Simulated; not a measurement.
# AlH4+ (singlet): the correlation ladder at distance Al1–H5 = 2.478 Å, cc-pVDZ, part 2 of 2

Gaussian basis; cc-pVDZ, core rule «outside noble gas», up to 5 orbitals frozen. The steps go on from the part before.

## (8) CCSDT(Q) on UHF

in.yaml

```yaml
crystal:
  periodic: [false, false, false]
  atoms:
    - {symbol: Al, position_ang: [0.000000, 0.029800, -0.114428]}
    - {symbol: H, position_ang: [0.000000, -0.354993, 1.926622]}
    - {symbol: H, position_ang: [-0.000001, 0.414593, 1.926622]}
    - {symbol: H, position_ang: [-0.000002, 1.566735, -0.330579]}
    - {symbol: H, position_ang: [0.000003, -2.424051, -0.459534]}
basis:
  gaussian: {orbitals: cc-pVDZ}
total_charge: 1
magnetization: {spin_polarized: true, initial_magnetization: 0}
correlation: {method: ccsdt_q, electrons: outside_noble_gas}
```

Launch:

```sh
> dft run in.yaml --threads 1 --pin off --events-out ev --progress --plain --max-ram 2393MiB
```

Log:

```text
Functional definition: HF
  name "HF"
  cite "Fock, Z. Phys. 61, 126 (1930) doi:10.1007/BF01340294"
  parent pbe
  exchange = exact_x
  correlation = 0
693 factors; integrals over basis functions are off by at most 2.3e-7 eV
mean field evaluation 1: about -6634.0708 eV, gradient 5.8e0 eV
mean field evaluation 2: about -6634.0703 eV, gradient 5.8e0 eV
mean field evaluation 4: about -6634.5799 eV, gradient 2.2e-1 eV
mean field evaluation 8: about -6634.5805 eV, gradient 4.8e-4 eV
mean field evaluation 16: about -6635.0946 eV, gradient 1.7e-2 eV
mean field evaluation 32: about -6634.5811 eV, gradient 2.2e-1 eV
mean field evaluation 64: about -6635.0947 eV, gradient 5.5e-4 eV
mean field -6635.09465935 eV, -243.8352313023 hartree, gradient 2.0e-6 eV, S^2 0.641324; 4 other end points of the search recorded, 0 dependent functions left out
determinant -6635.09465935 eV, -243.8352313023 hartree, with singles and doubles -6637.91481008 eV, -243.9388699300 hartree
determinant -6634.58046805 eV, -243.8163351208 hartree, with singles and doubles -6638.01733159 eV, -243.9426375262 hartree
5 core orbitals not correlated: weight in the atoms' cores, before any rotation towards them, 1.000 or more for the frozen orbitals, at most 0.000 for the correlated occupied ones
reference -6635.09465935 eV, -243.8352313023 hartree; 3, 3 occupied and 30, 30 virtual orbitals, 693 factors
second order -1.75549618 eV of doubles, -0.00000000 eV of singles
cycle   1  -2.18126540 eV  change   -4.3e-1 eV  update   6.5e-2
cycle   2  -2.44747188 eV  change   -2.7e-1 eV  update   4.5e-2
cycle   3  -2.57394068 eV  change   -1.3e-1 eV  update   3.6e-2
cycle   4  -2.74769427 eV  change   -1.7e-1 eV  update   2.9e-2
cycle   5  -2.88549617 eV  change   -1.4e-1 eV  update   2.0e-2
cycle   6  -2.92717091 eV  change   -4.2e-2 eV  update   1.0e-2
cycle   7  -2.95006769 eV  change   -2.3e-2 eV  update   4.4e-3
cycle   8  -2.95025533 eV  change   -1.9e-4 eV  update   2.0e-3
cycle   9  -2.94842329 eV  change    1.8e-3 eV  update   7.4e-4
cycle  10  -2.94956160 eV  change   -1.1e-3 eV  update   3.8e-4
cycle  11  -2.94955399 eV  change    7.6e-6 eV  update   1.8e-4
cycle  12  -2.94971953 eV  change   -1.7e-4 eV  update   9.4e-5
cycle  13  -2.94969691 eV  change    2.3e-5 eV  update   4.1e-5
cycle  14  -2.94966843 eV  change    2.8e-5 eV  update   1.7e-5
cycle  15  -2.94966337 eV  change    5.1e-6 eV  update   7.6e-6
cycle  16  -2.94965604 eV  change    7.3e-6 eV  update   3.5e-6
cycle  17  -2.94965429 eV  change    1.7e-6 eV  update   1.3e-6
cycle  18  -2.94965461 eV  change   -3.2e-7 eV  update   6.2e-7
cycle  19  -2.94965622 eV  change   -1.6e-6 eV  update   3.7e-7
cycle  20  -2.94965788 eV  change   -1.7e-6 eV  update   2.2e-7
cycle  21  -2.94965797 eV  change   -8.5e-8 eV  update   1.1e-7
perturbative correction -0.00383537 eV, -0.0001409471 hartree
Total energy: -6638.04815268 eV, -243.9437701803 hartree
```

Wall time 5.5 s (1 thread of Arm Neoverse V2, shared host).

From the report: ⟨S²⟩ of the determinant 0.641 (pure singlet: 0.00); correlation -2.9535 eV; T1 0.127; largest double amplitude 0.33. The determinant is far from a pure spin state, so its energy mixes those of several spin states (harmless only where they are near-degenerate, as at dissociation).

## (9) CASSCF and MRCISD+Q, 2 electrons in 2 orbitals

in.yaml, as its differences from that of step 8:

```diff
@@ -11,3 +11,2 @@
 total_charge: 1
-magnetization: {spin_polarized: true, initial_magnetization: 0}
-correlation: {method: ccsdt_q, electrons: outside_noble_gas}
+correlation: {method: fic_mrcisd_q, electrons: outside_noble_gas, active_space: {window: {electrons: 2, orbitals: 2}}}
```

Launched as before.

Log:

```text
Functional definition: HF
  name "HF"
  cite "Fock, Z. Phys. 61, 126 (1930) doi:10.1007/BF01340294"
  parent pbe
  exchange = exact_x
  correlation = 0
350 factors; integrals over basis functions are off by at most 1.6e-3 eV
mean field evaluation 1: about -6634.0707 eV, gradient 8.2e0 eV
mean field evaluation 2: about -6634.0704 eV, gradient 8.2e0 eV
mean field evaluation 4: about -6634.5798 eV, gradient 3.0e-1 eV
mean field evaluation 8: about -6634.5805 eV, gradient 3.4e-5 eV
mean field -6634.58046396 eV, -243.8163349703 hartree, gradient 9.7e-7 eV, S^2 0.000000; 0 other end points of the search recorded, 0 dependent functions left out; unrestricted orbitals would lower it
reference -6634.58046396 eV, -243.8163349703 hartree; 8, 8 occupied and 30, 30 virtual orbitals, 350 factors
state -6635.78169730 eV, -243.8604794813 hartree
contracted CI cycle   1: correlation 0.00000000 eV, 0.0000000000 hartree, residual 1.11e1 eV
contracted CI cycle   2: correlation -2.10554421 eV, -0.0773773224 hartree, residual 1.84e0 eV
contracted CI cycle   3: correlation -2.16701722 eV, -0.0796364141 hartree, residual 4.36e-1 eV
contracted CI cycle   4: correlation -2.17276662 eV, -0.0798477004 hartree, residual 1.93e-1 eV
contracted CI cycle   5: correlation -2.17373926 eV, -0.0798834446 hartree, residual 7.37e-2 eV
contracted CI cycle   6: correlation -2.17385728 eV, -0.0798877817 hartree, residual 2.57e-2 eV
contracted CI cycle   7: correlation -2.17387142 eV, -0.0798883010 hartree, residual 8.78e-3 eV
contracted CI cycle   8: correlation -2.17387304 eV, -0.0798883606 hartree, residual 3.18e-3 eV
contracted CI cycle   9: correlation -2.17387323 eV, -0.0798883676 hartree, residual 9.58e-4 eV
state -6635.78169730 eV, -243.8604794813 hartree; corrected -6638.07026924 eV, -243.9445829490 hartree
Total energy: -6638.07026924 eV, -243.9445829490 hartree
```

Run time: 0.36 s. Hardware: 1 thread of Arm Neoverse V2, shared host.

From the report: 4 determinants; active occupations 1.80, 0.20.

## (10) CASSCF and NEVPT2, 2 electrons in 2 orbitals

in.yaml, as its differences from that of step 9:

```diff
@@ -11,2 +11,2 @@
 total_charge: 1
-correlation: {method: fic_mrcisd_q, electrons: outside_noble_gas, active_space: {window: {electrons: 2, orbitals: 2}}}
+correlation: {method: sc_nevpt2, electrons: outside_noble_gas, active_space: {window: {electrons: 2, orbitals: 2}}}
```

The command is unchanged.

Log:

```text
Functional definition: HF
  name "HF"
  cite "Fock, Z. Phys. 61, 126 (1930) doi:10.1007/BF01340294"
  parent pbe
  exchange = exact_x
  correlation = 0
350 factors; integrals over basis functions are off by at most 1.6e-3 eV
mean field evaluation 1: about -6634.0707 eV, gradient 8.2e0 eV
mean field evaluation 2: about -6634.0704 eV, gradient 8.2e0 eV
mean field evaluation 4: about -6634.5798 eV, gradient 3.0e-1 eV
mean field evaluation 8: about -6634.5805 eV, gradient 3.4e-5 eV
mean field -6634.58046396 eV, -243.8163349703 hartree, gradient 9.7e-7 eV, S^2 0.000000; 0 other end points of the search recorded, 0 dependent functions left out; unrestricted orbitals would lower it
reference -6634.58046396 eV, -243.8163349703 hartree; 8, 8 occupied and 30, 30 virtual orbitals, 350 factors
state -6635.78169730 eV, -243.8604794813 hartree
state -6635.78169730 eV, -243.8604794813 hartree; corrected -6637.43244008 eV, -243.9211431596 hartree
Total energy: -6637.43244008 eV, -243.9211431596 hartree
```

Wall time 0.24 s (1 thread of Arm Neoverse V2, shared host).

From the report: 4 determinants; active occupations 1.80, 0.20.

## (11) Full CI

in.yaml, as its differences from that of step 10:

```diff
@@ -11,2 +11,2 @@
 total_charge: 1
-correlation: {method: sc_nevpt2, electrons: outside_noble_gas, active_space: {window: {electrons: 2, orbitals: 2}}}
+correlation: {method: fci, electrons: outside_noble_gas}
```

Same command.

Log:

```text
Functional definition: HF
  name "HF"
  cite "Fock, Z. Phys. 61, 126 (1930) doi:10.1007/BF01340294"
  parent pbe
  exchange = exact_x
  correlation = 0
693 factors; integrals over basis functions are off by at most 2.3e-7 eV
mean field evaluation 1: about -6634.0708 eV, gradient 8.2e0 eV
mean field evaluation 2: about -6634.0703 eV, gradient 8.2e0 eV
mean field evaluation 4: about -6634.5799 eV, gradient 3.0e-1 eV
mean field evaluation 8: about -6634.5805 eV, gradient 3.8e-5 eV
mean field -6634.58046805 eV, -243.8163351208 hartree, gradient 9.6e-7 eV, S^2 0.000000; 0 other end points of the search recorded, 0 dependent functions left out; unrestricted orbitals would lower it
mean field evaluation 16: about -6635.0943 eV, gradient 8.3e-2 eV
5 core orbitals not correlated: weight in the atoms' cores, before any rotation towards them, 1.000 or more for the frozen orbitals, at most 0.000 for the correlated occupied ones
reference -6634.58046805 eV, -243.8163351208 hartree; 3, 3 occupied and 30, 30 virtual orbitals, 693 factors
state -6638.04960247 eV, -243.9438234591 hartree
Total energy: -6638.04960247 eV, -243.9438234591 hartree
```

It took 50 s on 1 thread of Arm Neoverse V2, shared host; peak memory 1.2 GiB.

From the report: 15,031,936 determinants, symmetry A'.

## (12) Natural occupations

Natural occupations of the FCI state about the gap (report; correlated orbitals 1 to 10): 1.963, 1.947, 1.794, 0.192, 0.025, 0.017, 0.014, 0.013, 0.006, 0.005. The count of effectively unpaired electrons, Σ n²(2 − n)², is 0.28; a single determinant of this spin has 0.

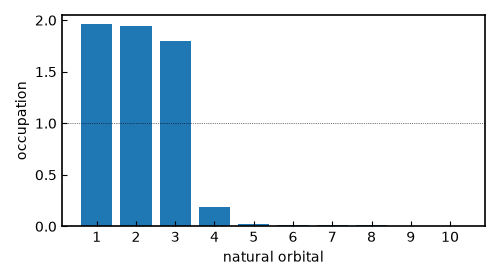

Natural occupations of the FCI state.

## (13) All levels against the top one

The yardstick is full CI for this spin, exact in this basis with these frozen cores. Rows without a time come out of other runs: HF, MP2 and CCSD of CCSD(T), CCSDT of CCSDT(Q), CASSCF and MRCISD of the multireference runs.

Differences are taken before rounding.

| method | energy from the lowest RHF (kJ/mol) | from FCI (kJ/mol) | time |
| --- | --- | --- | --- |
| RHF | 0.0 | +334.7 |  |
| UHF | -49.6 | +285.1 |  |
| RMP2 | -231.0 | +103.7 |  |
| UMP2 | -219.0 | +115.7 |  |
| CISD | -305.8 | +28.9 | 0.39 s |
| RCCSD | -326.7 | +8.1 |  |
| UCCSD | -324.1 | +10.7 |  |
| RCCSD(T) | -332.4 | +2.4 | 0.3 s |
| UCCSD(T) | -330.4 | +4.3 | 0.72 s |
| BCCD(T) | -332.5 | +2.2 | 0.33 s |
| RCCSDT | -334.4 | +0.3 |  |
| UCCSDT | -334.2 | +0.5 |  |
| RCCSDT(Q) | -334.6 | +0.1 | 1.3 s |
| UCCSDT(Q) | -334.6 | +0.1 | 5.5 s |
| CASSCF pair | -115.9 | +218.8 |  |
| NEVPT2 pair | -275.2 | +59.5 | 0.24 s |
| MRCISD pair | -325.6 | +9.1 |  |
| MRCISD+Q pair | -336.7 | -2.0 | 0.36 s |
| FCI | -334.7 | 0 | 50 s |

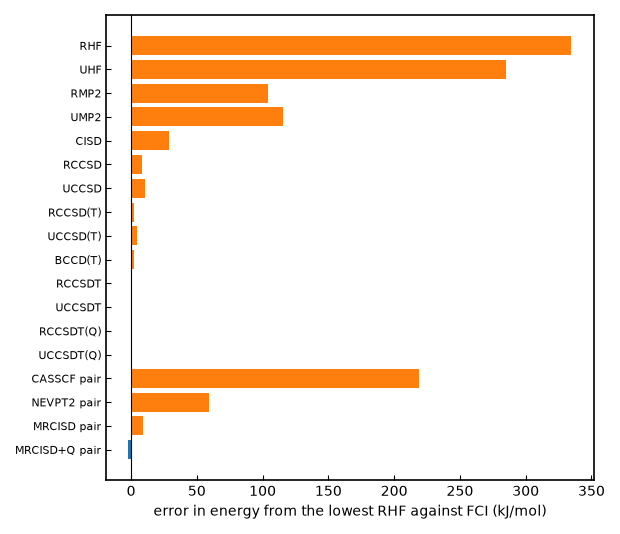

Deviations from FCI, method by method.

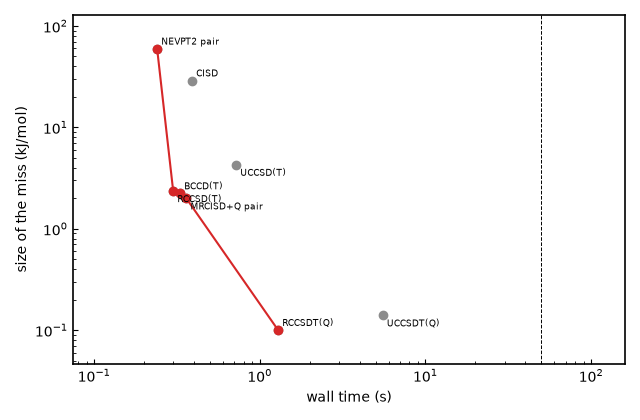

Miss against cost. Red marks the levels that no quicker level drawn beats (of those quicker than the yardstick), and the dashed line is the time of FCI. Misses under 0.1 kJ/mol are drawn at that value. Times are from a shared host. Runs this short are mostly start-up, so their order is noise.

## (14) Results

The summary covers parts 1 to 2.

```
                         quantity                                                                   value
         FCI below the RHF energy                                                              -3.4691 eV
                    RMP2 from FCI                                                           +103.7 kJ/mol
                    UMP2 from FCI                                                           +115.7 kJ/mol
                   RCCSD from FCI                                                             +8.1 kJ/mol
                RCCSD(T) from FCI                                                             +2.4 kJ/mol
                UCCSD(T) from FCI                                                             +4.3 kJ/mol
               RCCSDT(Q) from FCI                                                             +0.1 kJ/mol
               UCCSDT(Q) from FCI                                                             +0.1 kJ/mol
             NEVPT2 pair from FCI                                                            +59.5 kJ/mol
           MRCISD+Q pair from FCI                                                             -2.0 kJ/mol
levels within 1 kcal/mol (43 meV)  RCCSD(T), BCCD(T), RCCSDT, UCCSDT, RCCSDT(Q), UCCSDT(Q), MRCISD+Q pair
                    T1 diagnostic                                                                   0.021
   effectively unpaired electrons                                                                    0.28
```

RCCSD(T) lands +2.4 kJ/mol from the yardstick (0.7 % of the correlation energy). MRCISD+Q pair falls below full CI: the +Q correction isn't variational, and the cores differ from full CI's. The occupations show some static correlation. Of the multireference levels listed MRCISD+Q pair comes nearest in total energy (-2.0 kJ/mol), which doesn't show that its space is the better one. These misses are within one basis, not against nature.
